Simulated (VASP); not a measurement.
# Band structure of TaN, by element

TaN (space group Fm3̄m, No. 225), with a = 4.404 Å. Computed with r²SCAN in VASP (10 × 10 × 10 k-points). The size of the dots shows how much of each state lies on each element, as shares of the weight projected on atoms.

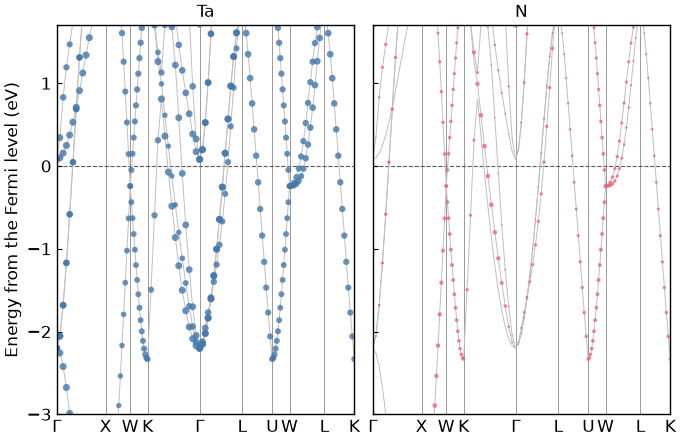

Within 0.3 eV of the Fermi level the states on these lines have 83 % of their weight on Ta and 17 % on N. The run leaves out spin–orbit coupling, which for Ta splits and shifts bands noticeably.

Run time: 62 s on 2 MPI ranks of Intel Xeon Platinum 8488C (Sapphire Rapids), shared host (VASP, SCF and bands, r2SCAN, TaN, 2 atoms, k-mesh 10×10×10, cutoff 520 eV).
